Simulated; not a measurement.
# Molecular dynamics, with input and output: CH9BOSi2 (part 1 of 3)

The run: molecular dynamics of CH9BOSi2. Method and program: RKS BLYP/def2-SVP.

The geometry comes from this level: PBE0-D4/def2-TZVP. Figures and captions count atoms from 1; the log counts them from 0 in places.

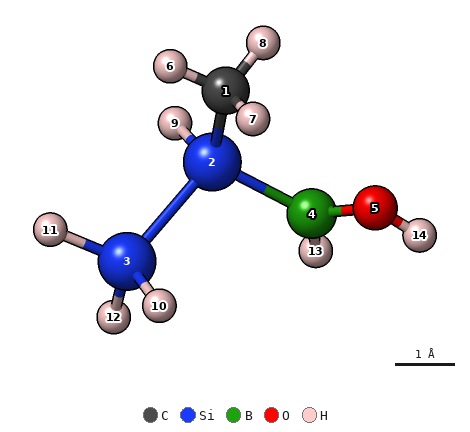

Figure 1. The starting structure (ball-and-stick view, seen at a tilt; atoms are numbered from 1 in the order of the input).

### Input
```yaml
crystal:
  periodic: [false, false, false]
  atoms:
    - {symbol: C, position_ang: [-0.738374, -0.673494, 1.652335]}
    - {symbol: Si, position_ang: [-0.204759, -0.621285, -0.151603]}
    - {symbol: Si, position_ang: [2.107384, -0.251652, -0.309255]}
    - {symbol: B, position_ang: [-1.108867, 0.828037, -1.232066]}
    - {symbol: O, position_ang: [-1.767473, 1.810905, -0.574461]}
    - {symbol: H, position_ang: [-0.191750, -1.437594, 2.208573]}
    - {symbol: H, position_ang: [-0.558306, 0.292859, 2.128418]}
    - {symbol: H, position_ang: [-1.806079, -0.891004, 1.729623]}
    - {symbol: H, position_ang: [-0.451631, -1.944296, -0.803496]}
    - {symbol: H, position_ang: [2.469943, 1.066945, 0.283845]}
    - {symbol: H, position_ang: [2.875209, -1.301544, 0.417988]}
    - {symbol: H, position_ang: [2.555423, -0.251119, -1.729632]}
    - {symbol: H, position_ang: [-1.049807, 0.865309, -2.436333]}
    - {symbol: H, position_ang: [-2.144014, 2.478933, -1.155035]}
basis:
  gaussian: {orbitals: def2-SVP}
hamiltonian: {xc: {name: BLYP}}
md: {timestep: 2 fs, n_steps: 50, ensemble: nvt_langevin, temperature: 700, initial_velocities: maxwell_boltzmann, friction: 0.01, seed: 30}
```

Hardware: 4 threads of Intel Xeon, 15 GiB of memory available, shared host.

Launch command:
```bash
dft run in.yaml --threads 4 --pin off --events-out ev --progress --plain --max-ram 10444MiB
```

### Output
```
Functional definition: BLYP
  name "BLYP"
  cite "Becke, Phys. Rev. A 38, 3098 (1988) doi:10.1103/PhysRevA.38.3098"
  cite "Lee, Yang & Parr, Phys. Rev. B 37, 785 (1988) doi:10.1103/PhysRevB.37.785"
  parameter beta = 0.0042
  parameter a = 0.04918
  parameter b = 0.132
  parameter c = 0.2533
  parameter d = 0.349
  exchange = b88_x(beta = beta)
  correlation = lyp_c(a = a, b = b, c = c, d = d)
1369 factors; their error is unknown
mean field evaluation 1: about -19641.3671 eV, gradient 7.2e1 eV
mean field evaluation 2: about -19610.0902 eV, gradient 1.3e2 eV
mean field evaluation 4: about -19653.0288 eV, gradient 9.5e0 eV
mean field evaluation 8: about -19653.2407 eV, gradient 1.5e-1 eV
mean field evaluation 16: about -19653.1545 eV, gradient 2.2e-4 eV
mean field -19653.15450972 eV, -722.2401068458 hartree, gradient 7.3e-5 eV, S^2 0.000000; 0 other end points of the search recorded, 0 dependent functions left out
the calculation of the forces begins
reference -19653.15491944 eV, -722.2401219027 hartree; 28, 28 occupied and 95, 95 virtual orbitals, 1369 factors
md step     0: t =     0.00 fs  T =   650.0 K  F+E_penalty+E_count = -19653.15450972 eV  E_kin = 1.176266 eV  (28 SCF iters)
these checks for a lower state are left out or cut short: starts, cluster_reference, orbital_swaps, neighbouring_geometries, increment
1369 factors; their error is unknown
mean field -19652.86956065 eV, -722.2296351604 hartree, gradient 1.2e-5 eV, S^2 0.000000; 0 other end points of the search recorded, 0 dependent functions left out
the calculation of the forces begins
reference -19652.86997098 eV, -722.2296502398 hartree; 28, 28 occupied and 95, 95 virtual orbitals, 1369 factors
md step     1: t =     2.00 fs  T =   567.2 K  F+E_penalty+E_count = -19652.86956065 eV  E_kin = 1.026495 eV  (30 SCF iters)
[... from here on the SCF iterations and repeated set-up lines of each step are left out, up to the last step ...]
md step     2: t =     4.00 fs  T =   410.3 K  F+E_penalty+E_count = -19652.60313433 eV  E_kin = 0.742457 eV  (29 SCF iters)
md step     3: t =     6.00 fs  T =   323.4 K  F+E_penalty+E_count = -19652.47992454 eV  E_kin = 0.585192 eV  (29 SCF iters)
md step     4: t =     8.00 fs  T =   262.4 K  F+E_penalty+E_count = -19652.29797508 eV  E_kin = 0.474778 eV  (30 SCF iters)
md step     5: t =    10.00 fs  T =   352.3 K  F+E_penalty+E_count = -19652.50698721 eV  E_kin = 0.637534 eV  (29 SCF iters)
md step     6: t =    12.00 fs  T =   371.3 K  F+E_penalty+E_count = -19652.49835695 eV  E_kin = 0.671933 eV  (30 SCF iters)
md step     7: t =    14.00 fs  T =   513.8 K  F+E_penalty+E_count = -19652.60739953 eV  E_kin = 0.929817 eV  (29 SCF iters)
md step     8: t =    16.00 fs  T =   547.6 K  F+E_penalty+E_count = -19652.62074681 eV  E_kin = 0.991007 eV  (30 SCF iters)
md step     9: t =    18.00 fs  T =   522.5 K  F+E_penalty+E_count = -19652.41819398 eV  E_kin = 0.945449 eV  (30 SCF iters)
md step    10: t =    20.00 fs  T =   525.7 K  F+E_penalty+E_count = -19652.45143528 eV  E_kin = 0.951382 eV  (29 SCF iters)
md step    11: t =    22.00 fs  T =   455.4 K  F+E_penalty+E_count = -19652.34183167 eV  E_kin = 0.824162 eV  (30 SCF iters)
md step    12: t =    24.00 fs  T =   549.3 K  F+E_penalty+E_count = -19652.46253665 eV  E_kin = 0.994065 eV  (29 SCF iters)
md step    13: t =    26.00 fs  T =   483.4 K  F+E_penalty+E_count = -19652.18002099 eV  E_kin = 0.874756 eV  (30 SCF iters)
md step    14: t =    28.00 fs  T =   453.4 K  F+E_penalty+E_count = -19652.09286529 eV  E_kin = 0.820401 eV  (29 SCF iters)
md step    15: t =    30.00 fs  T =   421.4 K  F+E_penalty+E_count = -19652.14291534 eV  E_kin = 0.762496 eV  (29 SCF iters)
md step    16: t =    32.00 fs  T =   395.5 K  F+E_penalty+E_count = -19652.00813859 eV  E_kin = 0.715641 eV  (29 SCF iters)
md step    17: t =    34.00 fs  T =   531.5 K  F+E_penalty+E_count = -19652.19269983 eV  E_kin = 0.961822 eV  (28 SCF iters)
md step    18: t =    36.00 fs  T =   620.2 K  F+E_penalty+E_count = -19652.48211797 eV  E_kin = 1.122283 eV  (29 SCF iters)
md step    19: t =    38.00 fs  T =   552.2 K  F+E_penalty+E_count = -19652.28881511 eV  E_kin = 0.999344 eV  (30 SCF iters)
md step    20: t =    40.00 fs  T =   647.0 K  F+E_penalty+E_count = -19652.43918373 eV  E_kin = 1.170784 eV  (30 SCF iters)
md step    21: t =    42.00 fs  T =   638.3 K  F+E_penalty+E_count = -19652.33209648 eV  E_kin = 1.155181 eV  (29 SCF iters)
md step    22: t =    44.00 fs  T =   513.8 K  F+E_penalty+E_count = -19652.20403963 eV  E_kin = 0.929769 eV  (30 SCF iters)
md step    23: t =    46.00 fs  T =   449.2 K  F+E_penalty+E_count = -19652.14645126 eV  E_kin = 0.812976 eV  (31 SCF iters)
md step    24: t =    48.00 fs  T =   460.4 K  F+E_penalty+E_count = -19652.09104760 eV  E_kin = 0.833173 eV  (30 SCF iters)
md step    25: t =    50.00 fs  T =   553.0 K  F+E_penalty+E_count = -19652.16785091 eV  E_kin = 1.000687 eV  (30 SCF iters)
md step    26: t =    52.00 fs  T =   699.8 K  F+E_penalty+E_count = -19652.37160743 eV  E_kin = 1.266459 eV  (30 SCF iters)
md step    27: t =    54.00 fs  T =   595.6 K  F+E_penalty+E_count = -19652.11240511 eV  E_kin = 1.077742 eV  (29 SCF iters)
md step    28: t =    56.00 fs  T =   651.7 K  F+E_penalty+E_count = -19652.40799481 eV  E_kin = 1.179334 eV  (30 SCF iters)
md step    29: t =    58.00 fs  T =   697.8 K  F+E_penalty+E_count = -19652.40010122 eV  E_kin = 1.262745 eV  (28 SCF iters)
md step    30: t =    60.00 fs  T =   689.7 K  F+E_penalty+E_count = -19652.29524882 eV  E_kin = 1.248058 eV  (30 SCF iters)
md step    31: t =    62.00 fs  T =   716.1 K  F+E_penalty+E_count = -19652.51322104 eV  E_kin = 1.295807 eV  (30 SCF iters)
md step    32: t =    64.00 fs  T =   669.0 K  F+E_penalty+E_count = -19652.40375943 eV  E_kin = 1.210609 eV  (29 SCF iters)
md step    33: t =    66.00 fs  T =   652.3 K  F+E_penalty+E_count = -19652.36876257 eV  E_kin = 1.180478 eV  (30 SCF iters)
md step    34: t =    68.00 fs  T =   499.8 K  F+E_penalty+E_count = -19652.15000410 eV  E_kin = 0.904388 eV  (30 SCF iters)
md step    35: t =    70.00 fs  T =   483.9 K  F+E_penalty+E_count = -19651.97932486 eV  E_kin = 0.875718 eV  (30 SCF iters)
md step    36: t =    72.00 fs  T =   526.1 K  F+E_penalty+E_count = -19652.10742810 eV  E_kin = 0.952039 eV  (30 SCF iters)
md step    37: t =    74.00 fs  T =   611.7 K  F+E_penalty+E_count = -19652.25448444 eV  E_kin = 1.107009 eV  (30 SCF iters)
md step    38: t =    76.00 fs  T =   725.8 K  F+E_penalty+E_count = -19652.27836980 eV  E_kin = 1.313357 eV  (30 SCF iters)
md step    39: t =    78.00 fs  T =   794.9 K  F+E_penalty+E_count = -19652.50359572 eV  E_kin = 1.438434 eV  (29 SCF iters)
md step    40: t =    80.00 fs  T =   737.6 K  F+E_penalty+E_count = -19652.34482353 eV  E_kin = 1.334772 eV  (30 SCF iters)
md step    41: t =    82.00 fs  T =   702.1 K  F+E_penalty+E_count = -19652.23508231 eV  E_kin = 1.270515 eV  (29 SCF iters)
md step    42: t =    84.00 fs  T =   641.1 K  F+E_penalty+E_count = -19652.12235603 eV  E_kin = 1.160182 eV  (29 SCF iters)
md step    43: t =    86.00 fs  T =   636.7 K  F+E_penalty+E_count = -19652.01228168 eV  E_kin = 1.152169 eV  (29 SCF iters)
md step    44: t =    88.00 fs  T =   794.9 K  F+E_penalty+E_count = -19652.26704026 eV  E_kin = 1.438495 eV  (30 SCF iters)
md step    45: t =    90.00 fs  T =   817.9 K  F+E_penalty+E_count = -19652.26070620 eV  E_kin = 1.480160 eV  (30 SCF iters)
md step    46: t =    92.00 fs  T =   874.0 K  F+E_penalty+E_count = -19652.26663637 eV  E_kin = 1.581550 eV  (29 SCF iters)
md step    47: t =    94.00 fs  T =   953.9 K  F+E_penalty+E_count = -19652.30233904 eV  E_kin = 1.726157 eV  (30 SCF iters)
md step    48: t =    96.00 fs  T =   939.4 K  F+E_penalty+E_count = -19652.23022007 eV  E_kin = 1.699970 eV  (29 SCF iters)
md step    49: t =    98.00 fs  T =   884.9 K  F+E_penalty+E_count = -19652.09608708 eV  E_kin = 1.601366 eV  (30 SCF iters)
these checks for a lower state are left out or cut short: starts, cluster_reference, orbital_swaps, neighbouring_geometries, increment
1369 factors; their error is unknown
mean field -19651.92325711 eV, -722.1948591469 hartree, gradient 1.4e-5 eV, S^2 0.000000; 0 other end points of the search recorded, 0 dependent functions left out
the calculation of the forces begins
reference -19651.92367720 eV, -722.1948745848 hartree; 28, 28 occupied and 95, 95 virtual orbitals, 1369 factors
1369 factors; their error is unknown
mean field evaluation 416: about -19651.9486 eV, gradient 4.3e0 eV
mean field -19651.92325711 eV, -722.1948591469 hartree, gradient 1.5e-5 eV, S^2 0.000000; 1 other end points of the search recorded, 0 dependent functions left out
the calculation of the forces begins
reference -19651.92367720 eV, -722.1948745848 hartree; 28, 28 occupied and 95, 95 virtual orbitals, 1369 factors
md step    50: t =   100.00 fs  T =   804.1 K  F+E_penalty+E_count = -19651.92325711 eV  E_kin = 1.455199 eV  (30 SCF iters)
```

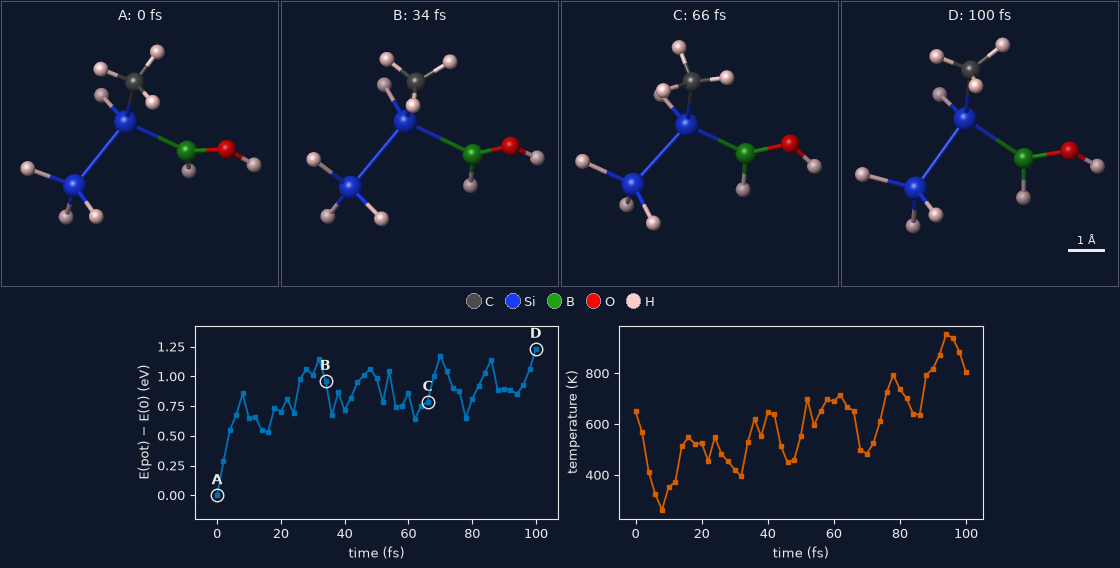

Figure 2. Frames of the molecular dynamics (ball-and-stick, seen at a tilt) above the curves, on which the letters mark them. The trajectory kept here has 51 frames over 100 fs. The temperature starts at 650 K, ranges from 262 to 954 K and averages 706 K over the second half. The potential energy ends 1.231 eV above its first value. After an unweighted best fit of the last frame on the first, the root-mean-square displacement is 0.92 Å, and H6 has moved furthest (1.93 Å).

```
Total energy: -19651.92367720 eV, -722.1948745848 hartree
Atom 0 at    -0.888552    -1.184583     1.697298 Å, force    -0.415976     2.173814    -0.956712 eV/Å
Atom 1 at    -0.269495    -0.692919    -0.185828 Å, force    -0.471126    -0.763879    -0.878280 eV/Å
Atom 2 at     2.101893    -0.423678    -0.557290 Å, force     0.859369    -0.867056    -0.609404 eV/Å
Atom 3 at    -0.817717     1.096032    -1.185986 Å, force    -0.629243     2.100841     2.292060 eV/Å
Atom 4 at    -1.628732     2.024013    -0.467309 Å, force     0.511564    -2.980349     0.139237 eV/Å
Atom 5 at    -2.016077    -1.001105     1.822376 Å, force     1.195886    -0.755745    -0.147668 eV/Å
Atom 6 at    -0.445687    -2.094504     2.034507 Å, force    -0.316330    -2.138995    -0.312284 eV/Å
Atom 7 at    -0.390245    -0.620676     2.505210 Å, force    -0.008506     1.255054    -0.221270 eV/Å
Atom 8 at    -0.639832    -1.903610    -1.215642 Å, force     0.247428     1.016602     1.062686 eV/Å
Atom 9 at     2.579894     0.675842     0.345047 Å, force     0.117015     0.103425    -0.042985 eV/Å
Atom 10 at     2.926849    -1.725983    -0.147752 Å, force    -0.587489     0.982798    -0.364466 eV/Å
Atom 11 at     2.518703    -0.041344    -2.087318 Å, force    -0.552766    -0.396619     1.507605 eV/Å
Atom 12 at    -0.193041     1.685061    -2.055510 Å, force    -0.040647    -0.823629    -0.636298 eV/Å
Atom 13 at    -1.942499     2.815795    -0.890589 Å, force     0.090821     1.093738    -0.832220 eV/Å
Dipole moment:    -0.339218     0.312244     0.042309 e Å
```

### Trajectory as extended XYZ (Å, eV, eV/Å), 33 of the 51 frames kept, from step=0 to step=50
```
14
Properties=species:S:1:pos:R:3:forces:R:3 step=0 time_fs=0.0 energy=-19653.15451 temperature=650.0
C    -0.7384   -0.6735    1.6523    0.0417  -0.0197  -0.0589
Si   -0.2048   -0.6213   -0.1516   -0.0366   0.0623  -0.3361
Si    2.1074   -0.2517   -0.3093    0.0371  -0.0294  -0.0035
B    -1.1089    0.8280   -1.2321    0.0967  -0.1858   0.0269
O    -1.7675    1.8109   -0.5745    0.0506  -0.1692   0.7297
H    -0.1918   -1.4376    2.2086    0.2563  -0.3853   0.3108
H    -0.5583    0.2929    2.1284    0.0799   0.4810   0.2528
H    -1.8061   -0.8910    1.7296   -0.5416  -0.1122   0.0567
H    -0.4516   -1.9443   -0.8035   -0.0310  -0.2351  -0.0941
H     2.4699    1.0669    0.2838    0.0768   0.2306   0.1007
H     2.8752   -1.3015    0.4180    0.1547  -0.1770   0.1245
H     2.5554   -0.2511   -1.7296    0.0917   0.0036  -0.2438
H    -1.0498    0.8653   -2.4363    0.0438  -0.0207  -0.3965
H    -2.1440    2.4789   -1.1550   -0.3202   0.5570  -0.4692
14
Properties=species:S:1:pos:R:3:forces:R:3 step=2 time_fs=4.0 energy=-19652.60313 temperature=410.3
C    -0.7001   -0.6381    1.6422   -1.7821   1.0792   1.1794
Si   -0.2206   -0.6286   -0.1574    0.6313   0.3759  -0.8987
Si    2.1075   -0.2667   -0.3206    0.6944  -0.9708   1.0405
B    -1.1207    0.8739   -1.1956    1.4257  -3.1970  -0.4431
O    -1.7794    1.8009   -0.5639   -1.3065   3.4996  -0.2567
H    -0.3199   -1.5034    2.2135    0.1973   0.1106   0.2009
H    -0.5298    0.3962    2.2242   -0.2378  -2.0016  -1.1534
H    -1.8449   -0.8071    1.5470    1.1411   0.3319   0.5637
H    -0.4785   -1.9046   -0.9399   -0.0589  -0.0207   0.3664
H     2.5109    1.0156    0.3203   -0.0100   0.3893  -0.0527
H     2.9642   -1.3082    0.4825   -0.6253   0.4238  -0.3610
H     2.6650   -0.3720   -1.6736    0.1477   0.1606  -0.6949
H    -1.0932    0.7605   -2.3840    0.1135   0.3923  -0.7630
H    -1.9817    2.4999   -1.2691   -0.3302  -0.5731   1.2725
14
Properties=species:S:1:pos:R:3:forces:R:3 step=3 time_fs=6.0 energy=-19652.47992 temperature=323.4
C    -0.6891   -0.6171    1.6438   -1.5985  -2.1351   0.9328
Si   -0.2273   -0.6322   -0.1607    0.8475   0.3713  -1.0412
Si    2.1073   -0.2752   -0.3275    1.0354  -0.9446   0.5864
B    -1.1182    0.8888   -1.1773    1.6979  -3.9510  -1.4218
O    -1.7855    1.8045   -0.5583   -1.3580   3.9458  -0.1092
H    -0.3482   -1.5649    2.2416   -0.3103   1.5111  -0.7101
H    -0.5230    0.3277    2.2077    0.0852  -0.2419  -0.2108
H    -1.8281   -0.7632    1.4909    0.9913   0.2863   0.7674
H    -0.4932   -1.8897   -0.9933   -0.0577   0.0920   0.5626
H     2.5196    1.0055    0.3348   -0.0676   0.2885  -0.1998
H     2.9640   -1.2968    0.4993   -0.6625   0.3567  -0.3357
H     2.7315   -0.4337   -1.6881   -0.1510   0.2876  -0.1099
H    -1.0970    0.7362   -2.4005    0.1219   0.5841   0.0163
H    -1.9256    2.5067   -1.2741   -0.5739  -0.4508   1.2728
```

The run behind this (14 atoms in its input) needed 35 s of wall time on 4 threads of Intel Xeon 6975P-C. The machine was shared, so the time is rough. The program was a development build.
